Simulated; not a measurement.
# Mg: biaxial against axial strain, part 2 of 2

Aim: for Mg, map the energy over biaxial and axial strain.

DFT PBE, scalar-relativistic, plane waves, PAW. The steps go on from the part before.

**17. Point p = 0.000, q = -0.040**

Contents of input.yaml:

```yaml
crystal:
  lattice:
    - [3.2092715325, 0.0, 0.0]
    - [-1.6046357662, 2.7793106748, 0.0]
    - [0.0, 0.0, 5.0019168]
  atoms:
    - { symbol: Mg, position: [0.3333333333, 0.6666666667, 0.25] }
    - { symbol: Mg, position: [0.6666666667, 0.3333333333, 0.75] }
basis:
  ecutwfc: 420
kpoints:
  mp_grid: { grid: [18, 18, 10] }
hamiltonian:
  xc: pbe
scf:
  occupations: { method: gaussian, width: 0.15 }
output:
  forces: true
  stress: true
  eigenvalues: true
```

Launch:

```console
$ dft run input.yaml --threads 1 --pin off --max-ram 2560MiB --backend cpu --events-out ev --progress --plain --runs-dir out
```

Output (excerpt; [...] marks lines left out):

```text
[...]
SCF converged after 6 iterations
Free energy (F): -3847.599507 eV
[...]
E sigma→0 (E₀):  -3847.595110 eV
Entropy (-TS):   -0.008794 eV (-4.397 meV/atom)
Fermi energy:    5.904512 eV
[...]
--- Forces (eV/Å), atoms counted from 1 ---
  atom   1  Mg     0.00000000     0.00000000    -0.00000000
  atom   2  Mg    -0.00000000    -0.00000000     0.00000000
[...]
--- Stress (GPa, compression-positive) ---
        0.533469      -0.000000      -0.000000
       -0.000000       0.533469      -0.000000
       -0.000000      -0.000000       2.364175
  P = ⅓ Tr σ = 1.1437 GPa (11.437 kbar)
--- Band table (eV; the first three rows and the last of 222) ---
  k-point 0: bands = ["-70.0684", "-70.0642", "-36.8418", "-36.8111", "-36.8111", "-36.8042", "-36.8042", "-36.8011", "-1.1662", "4.3921", "5.0360", "16.5512", "16.5512", "16.6317"]
[...]
```

Run time: 5.1 s. Hardware: 1 thread of Arm Neoverse V1, shared host; peak memory 0.37 GiB.

**18. At p = 0.000, q = 0.040**

Changes to input.yaml since step 17:

```diff
@@ -4,3 +4,3 @@
     - [-1.6046357662, 2.7793106748, 0.0]
-    - [0.0, 0.0, 5.0019168]
+    - [0.0, 0.0, 5.4187432]
   atoms:
```

Launch:

```console
$ dft run input.yaml --threads 1 --pin off --max-ram 2560MiB --backend cpu --events-out ev --progress --plain --runs-dir out
```

Output (excerpt; [...] marks lines left out):

```text
Warning: RAYON_NUM_THREADS=1 ignored (pool sized by the plan → 1); use --threads N
[...]
[... 3 set-up lines as earlier in the session ...]
[...]
Crystal: 2 atoms, lattice volume = 48.333 Å³
Basis set: ecut = 420 eV, 967 PW (Γ), exchange–correlation on 48×48×80 points (8 copies of the dense FFT grid, shifted against one another)
[...]
  atom   2  Mg    -0.00000000     0.00000000    -0.00000000
[...]
--- Stress (GPa, compression-positive) ---
       -1.067801       0.000000      -0.000000
        0.000000      -1.067801       0.000000
       -0.000000       0.000000      -2.650408
  P = ⅓ Tr σ = -1.5953 GPa (-15.953 kbar)
--- Band table (eV; the first three rows and the last of 222) ---
  k-point 0: bands = ["-70.8364", "-70.8345", "-37.6042", "-37.5810", "-37.5777", "-37.5777", "-37.5745", "-37.5745", "-1.4750", "3.4637", "3.6409", "16.2755", "16.2755", "16.3912"]
[...]
```

Run time: 6.1 s. Hardware: 1 thread of Arm Neoverse V1, shared host; peak memory 0.38 GiB.

**19. Point p = 0.040, q = -0.080**

Changes to input.yaml since step 18:

```diff
@@ -2,5 +2,5 @@
   lattice:
-    - [3.2092715325, 0.0, 0.0]
-    - [-1.6046357662, 2.7793106748, 0.0]
-    - [0.0, 0.0, 5.4187432]
+    - [3.3376423938, 0.0, 0.0]
+    - [-1.6688211969, 2.8904831018, 0.0]
+    - [0.0, 0.0, 4.7935036]
   atoms:
```

Launch:

```console
$ dft run input.yaml --threads 1 --pin off --max-ram 2560MiB --backend cpu --events-out ev --progress --plain --runs-dir out
```

Output (excerpt; [...] marks lines left out):

```text
[...]
SCF converged after 6 iterations
Free energy (F): -3847.544431 eV
[...]
E sigma→0 (E₀):  -3847.539610 eV
Entropy (-TS):   -0.009643 eV (-4.822 meV/atom)
Fermi energy:    5.615266 eV
[...]
--- Forces (eV/Å), atoms counted from 1 ---
  atom   1  Mg    -0.00000000     0.00000000     0.00000000
  atom   2  Mg    -0.00000000    -0.00000000     0.00000000
[...]
--- Stress (GPa, compression-positive) ---
       -1.567344      -0.000000       0.000000
        0.000000      -1.567344       0.000000
        0.000000       0.000000       3.999094
  P = ⅓ Tr σ = 0.2881 GPa (2.881 kbar)
--- Band table (eV; the first three rows and the last of 222) ---
  k-point 0: bands = ["-70.4214", "-70.4165", "-37.1949", "-37.1700", "-37.1700", "-37.1607", "-37.1607", "-37.1518", "-1.3114", "4.6506", "5.5149", "15.0296", "15.0296", "15.2183"]
[...]
```

Wall time 5 s (1 thread of Arm Neoverse V1, shared host); peak memory 0.37 GiB.

**20. At p = 0.040, q = 0.000**

Changes to input.yaml since step 19:

```diff
@@ -4,3 +4,3 @@
     - [-1.6688211969, 2.8904831018, 0.0]
-    - [0.0, 0.0, 4.7935036]
+    - [0.0, 0.0, 5.21033]
   atoms:
```

Launch:

```console
$ dft run input.yaml --threads 1 --pin off --max-ram 2560MiB --backend cpu --events-out ev --progress --plain --runs-dir out
```

Output (excerpt; [...] marks lines left out):

```text
[...]
SCF converged after 6 iterations
Free energy (F): -3847.565957 eV
[...]
E sigma→0 (E₀):  -3847.561079 eV
Entropy (-TS):   -0.009757 eV (-4.878 meV/atom)
Fermi energy:    4.949014 eV
[...]
--- Forces (eV/Å), atoms counted from 1 ---
  atom   1  Mg    -0.00000000     0.00000000     0.00000000
  atom   2  Mg    -0.00000000    -0.00000000     0.00000000
[...]
--- Stress (GPa, compression-positive) ---
       -3.024047      -0.000000       0.000000
       -0.000000      -3.024047       0.000000
        0.000000       0.000000      -1.984868
  P = ⅓ Tr σ = -2.6777 GPa (-26.777 kbar)
--- Band table (eV; the first three rows and the last of 222) ---
  k-point 0: bands = ["-71.2017", "-71.1995", "-37.9673", "-37.9495", "-37.9495", "-37.9452", "-37.9452", "-37.9421", "-1.6156", "3.5977", "4.0437", "14.8104", "14.8104", "14.9572"]
[...]
```

Run time: 5.4 s. Hardware: 1 thread of Arm Neoverse V1, shared host; peak memory 0.38 GiB.

**21. At p = 0.040, q = 0.080**

Changes to input.yaml since step 20:

```diff
@@ -4,3 +4,3 @@
     - [-1.6688211969, 2.8904831018, 0.0]
-    - [0.0, 0.0, 5.21033]
+    - [0.0, 0.0, 5.6271564]
   atoms:
@@ -20 +20,5 @@
   eigenvalues: true
+  write_density: true
+  write_potential: true
+  elf: true
+  volumetric_format: npy
```

Launch:

```console
$ dft run input.yaml --threads 1 --pin off --max-ram 2560MiB --backend cpu --events-out ev --progress --plain --runs-dir out
```

Output (excerpt; [...] marks lines left out):

```text
[...]
SCF converged after 6 iterations
Free energy (F): -3847.476652 eV
[...]
E sigma→0 (E₀):  -3847.470287 eV
Entropy (-TS):   -0.012730 eV (-6.365 meV/atom)
Fermi energy:    4.369399 eV
[...]
--- Forces (eV/Å), atoms counted from 1 ---
  atom   1  Mg     0.00000000     0.00000000     0.00000000
  atom   2  Mg    -0.00000000    -0.00000000    -0.00000000
[...]
--- Stress (GPa, compression-positive) ---
       -3.937942      -0.000000       0.000000
        0.000000      -3.937942       0.000000
        0.000000       0.000000      -4.785896
  P = ⅓ Tr σ = -4.2206 GPa (-42.206 kbar)
--- Band table (eV; the first three rows and the last of 222) ---
  k-point 0: bands = ["-71.8808", "-71.8798", "-38.6452", "-38.6308", "-38.6266", "-38.6266", "-38.6246", "-38.6246", "-1.8706", "2.7936", "2.8098", "14.6152", "14.6152", "14.7208"]
[...]
```

Run time: 8 s. Hardware: 1 thread of Arm Neoverse V1, shared host; peak memory 0.4 GiB.

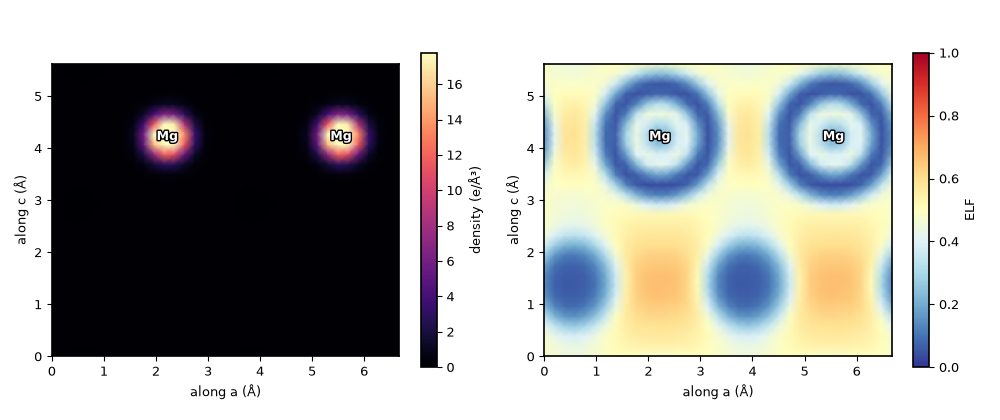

Density (left) and ELF (right) in a lattice plane of the grid's cell (edges 3.34 and 5.63 Å, at 0.333 of the third edge), which holds Mg. Only atoms in the plane are labelled; the density scale stops at 17.77 e/Å³. Both are smooth fields of the valence electrons: close to the nuclei they are not physical.

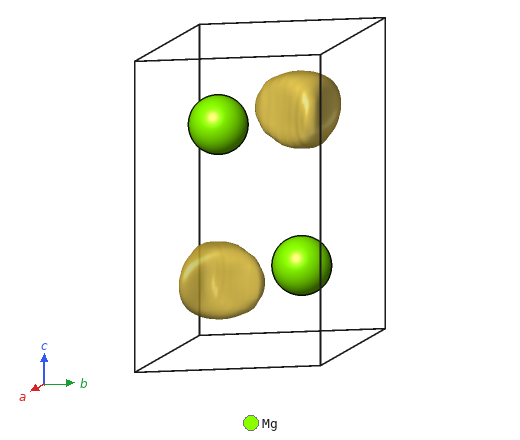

Surface of ELF = 0.61, drawn in one cell.

Maxima of ELF outside the ion cores: 0.67 between the atoms, 1.8 Å from Mg.

**22. Point p = 0.080, q = -0.040**

Changes to input.yaml since step 21:

```diff
@@ -2,5 +2,5 @@
   lattice:
-    - [3.3376423938, 0.0, 0.0]
-    - [-1.6688211969, 2.8904831018, 0.0]
-    - [0.0, 0.0, 5.6271564]
+    - [3.4660132551, 0.0, 0.0]
+    - [-1.7330066275, 3.0016555288, 0.0]
+    - [0.0, 0.0, 5.0019168]
   atoms:
@@ -20,5 +20 @@
   eigenvalues: true
-  write_density: true
-  write_potential: true
-  elf: true
-  volumetric_format: npy
```

Launch:

```console
$ dft run input.yaml --threads 1 --pin off --max-ram 2560MiB --backend cpu --events-out ev --progress --plain --runs-dir out
```

Output (excerpt; [...] marks lines left out):

```text
[...]
SCF converged after 6 iterations
Free energy (F): -3847.491798 eV
[...]
E sigma→0 (E₀):  -3847.487005 eV
Entropy (-TS):   -0.009586 eV (-4.793 meV/atom)
Fermi energy:    4.700253 eV
[...]
--- Forces (eV/Å), atoms counted from 1 ---
  atom   1  Mg    -0.00000000     0.00000000    -0.00000000
  atom   2  Mg     0.00000000    -0.00000000     0.00000000
[...]
--- Stress (GPa, compression-positive) ---
       -4.293894      -0.000000      -0.000000
       -0.000000      -4.293894       0.000000
       -0.000000       0.000000      -0.689256
  P = ⅓ Tr σ = -3.0923 GPa (-30.923 kbar)
--- Band table (eV; the first three rows and the last of 222) ---
  k-point 0: bands = ["-71.5116", "-71.5089", "-38.2754", "-38.2639", "-38.2639", "-38.2581", "-38.2581", "-38.2486", "-1.7375", "3.8156", "4.5009", "13.3783", "13.3783", "13.7643"]
[...]
```

Wall time 5.6 s (1 thread of Arm Neoverse V1, shared host); peak memory 0.38 GiB.

**23. At p = 0.080, q = 0.040**

Changes to input.yaml since step 22:

```diff
@@ -4,3 +4,3 @@
     - [-1.7330066275, 3.0016555288, 0.0]
-    - [0.0, 0.0, 5.0019168]
+    - [0.0, 0.0, 5.4187432]
   atoms:
```

Launch:

```console
$ dft run input.yaml --threads 1 --pin off --max-ram 2560MiB --backend cpu --events-out ev --progress --plain --runs-dir out
```

Output (excerpt; [...] marks lines left out):

```text
[...]
SCF converged after 6 iterations
Free energy (F): -3847.418623 eV
[...]
E sigma→0 (E₀):  -3847.413314 eV
Entropy (-TS):   -0.010617 eV (-5.308 meV/atom)
Fermi energy:    4.121252 eV
[...]
--- Forces (eV/Å), atoms counted from 1 ---
  atom   1  Mg    -0.00000000    -0.00000000     0.00000000
  atom   2  Mg     0.00000000     0.00000000     0.00000000
[...]
--- Stress (GPa, compression-positive) ---
       -5.001690       0.000000       0.000000
       -0.000000      -5.001690       0.000000
        0.000000       0.000000      -4.425845
  P = ⅓ Tr σ = -4.8097 GPa (-48.097 kbar)
--- Band table (eV; the first three rows and the last of 222) ---
  k-point 0: bands = ["-72.2048", "-72.2036", "-38.9656", "-38.9559", "-38.9559", "-38.9532", "-38.9532", "-38.9500", "-1.9874", "2.9240", "3.1769", "13.1982", "13.1982", "13.5380"]
[...]
```

It took 6.3 s on 1 thread of Arm Neoverse V1, shared host; peak memory 0.39 GiB.

**24. Point p = -0.040, q = -0.040**

Changes to input.yaml since step 23:

```diff
@@ -2,5 +2,5 @@
   lattice:
-    - [3.4660132551, 0.0, 0.0]
-    - [-1.7330066275, 3.0016555288, 0.0]
-    - [0.0, 0.0, 5.4187432]
+    - [3.0809006712, 0.0, 0.0]
+    - [-1.5404503356, 2.6681382478, 0.0]
+    - [0.0, 0.0, 5.0019168]
   atoms:
```

Launch:

```console
$ dft run input.yaml --threads 1 --pin off --max-ram 2560MiB --backend cpu --events-out ev --progress --plain --runs-dir out
```

Output (excerpt; [...] marks lines left out):

```text
[...]
SCF converged after 6 iterations
Free energy (F): -3847.542319 eV
[...]
E sigma→0 (E₀):  -3847.537986 eV
Entropy (-TS):   -0.008667 eV (-4.333 meV/atom)
Fermi energy:    6.596893 eV
[...]
--- Forces (eV/Å), atoms counted from 1 ---
  atom   1  Mg     0.00000000     0.00000000     0.00000000
  atom   2  Mg     0.00000000    -0.00000000     0.00000000
[...]
--- Stress (GPa, compression-positive) ---
        5.029545       0.000000       0.000000
        0.000000       5.029545       0.000000
        0.000000       0.000000       4.764488
  P = ⅓ Tr σ = 4.9412 GPa (49.412 kbar)
--- Band table (eV; the first three rows and the last of 222) ---
  k-point 0: bands = ["-69.2376", "-69.2325", "-36.0163", "-35.9722", "-35.9722", "-35.9662", "-35.9648", "-35.9648", "-0.8161", "4.7443", "5.3681", "18.1868", "18.1868", "18.5394"]
[...]
```

Run time: 4.8 s. Hardware: 1 thread of Arm Neoverse V1, shared host; peak memory 0.36 GiB.

**25. p = -0.040, q = 0.040**

Changes to input.yaml since step 24:

```diff
@@ -4,3 +4,3 @@
     - [-1.5404503356, 2.6681382478, 0.0]
-    - [0.0, 0.0, 5.0019168]
+    - [0.0, 0.0, 5.4187432]
   atoms:
```

Launch:

```console
$ dft run input.yaml --threads 1 --pin off --max-ram 2560MiB --backend cpu --events-out ev --progress --plain --runs-dir out
```

Output (excerpt; [...] marks lines left out):

```text
[...]
SCF converged after 6 iterations
Free energy (F): -3847.571489 eV
[...]
E sigma→0 (E₀):  -3847.566230 eV
Entropy (-TS):   -0.010518 eV (-5.259 meV/atom)
Fermi energy:    5.897330 eV
[...]
--- Forces (eV/Å), atoms counted from 1 ---
  atom   1  Mg     0.00000000     0.00000000     0.00000000
  atom   2  Mg    -0.00000000    -0.00000000    -0.00000000
[...]
--- Stress (GPa, compression-positive) ---
        2.981061      -0.000000       0.000000
       -0.000000       2.981061       0.000000
        0.000000       0.000000      -1.449114
  P = ⅓ Tr σ = 1.5043 GPa (15.043 kbar)
--- Band table (eV; the first three rows and the last of 222) ---
  k-point 0: bands = ["-70.0474", "-70.0451", "-36.8184", "-36.7902", "-36.7808", "-36.7808", "-36.7775", "-36.7775", "-1.1603", "3.7927", "3.9297", "16.9423", "17.8747", "17.8747"]
[...]
```

Wall time 5.5 s (1 thread of Arm Neoverse V1, shared host); peak memory 0.37 GiB.

**26. Point p = 0.040, q = -0.040**

Changes to input.yaml since step 25:

```diff
@@ -2,5 +2,5 @@
   lattice:
-    - [3.0809006712, 0.0, 0.0]
-    - [-1.5404503356, 2.6681382478, 0.0]
-    - [0.0, 0.0, 5.4187432]
+    - [3.3376423938, 0.0, 0.0]
+    - [-1.6688211969, 2.8904831018, 0.0]
+    - [0.0, 0.0, 5.0019168]
   atoms:
@@ -20 +20,5 @@
   eigenvalues: true
+  write_density: true
+  write_potential: true
+  elf: true
+  volumetric_format: npy
```

Launch:

```console
$ dft run input.yaml --threads 1 --pin off --max-ram 2560MiB --backend cpu --events-out ev --progress --plain --runs-dir out
```

Output (excerpt; [...] marks lines left out):

```text
[...]
SCF converged after 6 iterations
Free energy (F): -3847.574294 eV
[...]
E sigma→0 (E₀):  -3847.569865 eV
Entropy (-TS):   -0.008857 eV (-4.428 meV/atom)
Fermi energy:    5.269772 eV
[...]
--- Forces (eV/Å), atoms counted from 1 ---
  atom   1  Mg     0.00000000     0.00000000     0.00000000
  atom   2  Mg     0.00000000    -0.00000000    -0.00000000
[...]
--- Stress (GPa, compression-positive) ---
       -2.507091      -0.000000       0.000000
       -0.000000      -2.507091       0.000000
        0.000000       0.000000       0.794973
  P = ⅓ Tr σ = -1.4064 GPa (-14.064 kbar)
--- Band table (eV; the first three rows and the last of 222) ---
  k-point 0: bands = ["-70.8241", "-70.8207", "-37.5925", "-37.5725", "-37.5725", "-37.5661", "-37.5661", "-37.5594", "-1.4707", "4.0848", "4.7500", "14.9162", "14.9162", "15.0840"]
[...]
```

Run time: 7.7 s. Hardware: 1 thread of Arm Neoverse V1, shared host; peak memory 0.38 GiB.

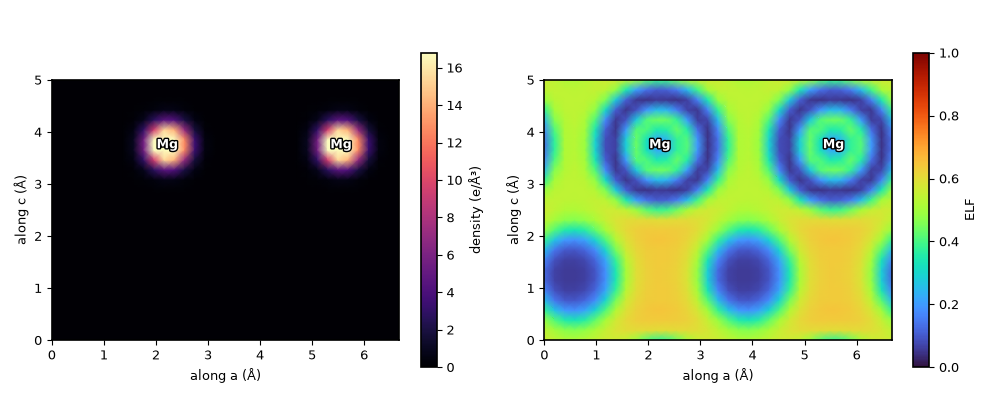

Density (left) and ELF (right) in a lattice plane of the grid's cell (edges 3.34 and 5.00 Å, at 0.333 of the third edge), which holds Mg. Only atoms in the plane are labelled; the density scale stops at 16.80 e/Å³. Both are smooth fields of the valence electrons: close to the nuclei they are not physical.

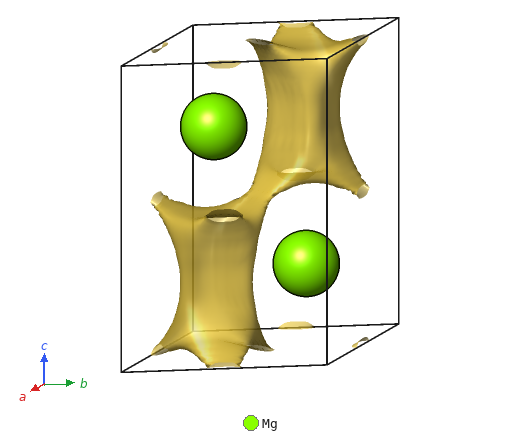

Surface of ELF = 0.59, drawn in one cell.

Outside the cores ELF peaks at 0.65 between the atoms, 1.8 Å from Mg.

**27. At p = 0.040, q = 0.040**

Changes to input.yaml since step 26:

```diff
@@ -4,3 +4,3 @@
     - [-1.6688211969, 2.8904831018, 0.0]
-    - [0.0, 0.0, 5.0019168]
+    - [0.0, 0.0, 5.4187432]
   atoms:
@@ -20,5 +20 @@
   eigenvalues: true
-  write_density: true
-  write_potential: true
-  elf: true
-  volumetric_format: npy
```

Launch:

```console
$ dft run input.yaml --threads 1 --pin off --max-ram 2560MiB --backend cpu --events-out ev --progress --plain --runs-dir out
```

Output (excerpt; [...] marks lines left out):

```text
Warning: RAYON_NUM_THREADS=1 ignored (pool sized by the plan → 1); use --threads N
[...]
[... 3 set-up lines as earlier in the session ...]
[...]
Crystal: 2 atoms, lattice volume = 52.277 Å³
Basis set: ecut = 420 eV, 1039 PW (Γ), exchange–correlation on 48×48×80 points (8 copies of the dense FFT grid, shifted against one another)
[...]
  atom   2  Mg    -0.00000000     0.00000000    -0.00000000
[...]
--- Stress (GPa, compression-positive) ---
       -3.563787       0.000000       0.000000
        0.000000      -3.563787       0.000000
        0.000000       0.000000      -3.627496
  P = ⅓ Tr σ = -3.5850 GPa (-35.850 kbar)
--- Band table (eV; the first three rows and the last of 222) ---
  k-point 0: bands = ["-71.5529", "-71.5514", "-38.3173", "-38.2998", "-38.2998", "-38.2982", "-38.2968", "-38.2968", "-1.7483", "3.1762", "3.3928", "14.7104", "14.7104", "14.8365"]
[...]
```

Run time: 5.5 s. Hardware: 1 thread of Arm Neoverse V1, shared host; peak memory 0.39 GiB.

**28. Results of the scan**

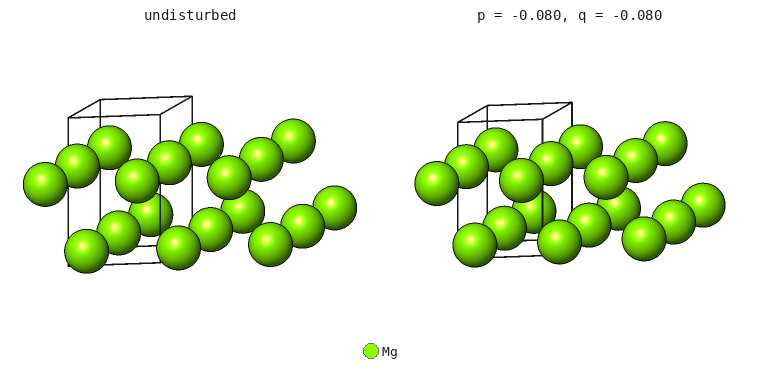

The undisturbed cell and the costliest point of the scan, at one scale, with neighbouring cells.

Energy above the undisturbed cell in meV/atom; points alike by symmetry are filled in, and a dash was not computed:

```
 p \ q  -0.080  -0.040  0.000  0.040  0.080
-0.080   170.4   119.3   92.9   84.1   86.7
-0.040    70.6    33.3   17.8   18.7   31.0
 0.000    30.5     4.7    0.0    9.5   29.4
 0.040    32.2    17.3   21.5   39.4   66.1
 0.080    62.4    58.6   70.4   95.1  128.2
```

Pressure in GPa:

```csv
p \ q,-0.080,-0.040,0.000,0.040,0.080
-0.080,13.7,10.5,8.0,6.2,4.7
-0.040,7.5,4.9,3.0,1.5,0.4
0.000,3.3,1.1,-0.4,-1.6,-2.4
0.040,0.3,-1.4,-2.7,-3.6,-4.2
0.080,-1.7,-3.1,-4.1,-4.8,-5.3
```

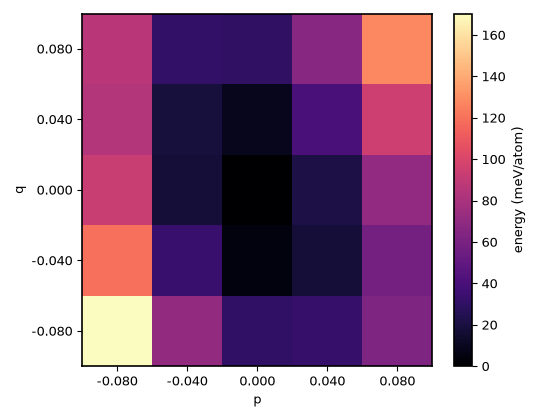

The energy map; blank cells were not computed.

**29. What came out**

What follows sums up all 2 parts.

```
                         quantity                                        value
                    highest point  170.4 meV/atom at (p, q) = (-0.080, -0.080)
lowest point away from the origin              4.7 meV/atom at (0.000, -0.040)
```

In words: The undisturbed cell is the lowest computed point. At |p| = |q| = 0.080, points where p and q have the same sign cost 149.3 meV/atom on average, those of opposite sign 74.5: stretching in the plane is cheaper with a contraction along z.
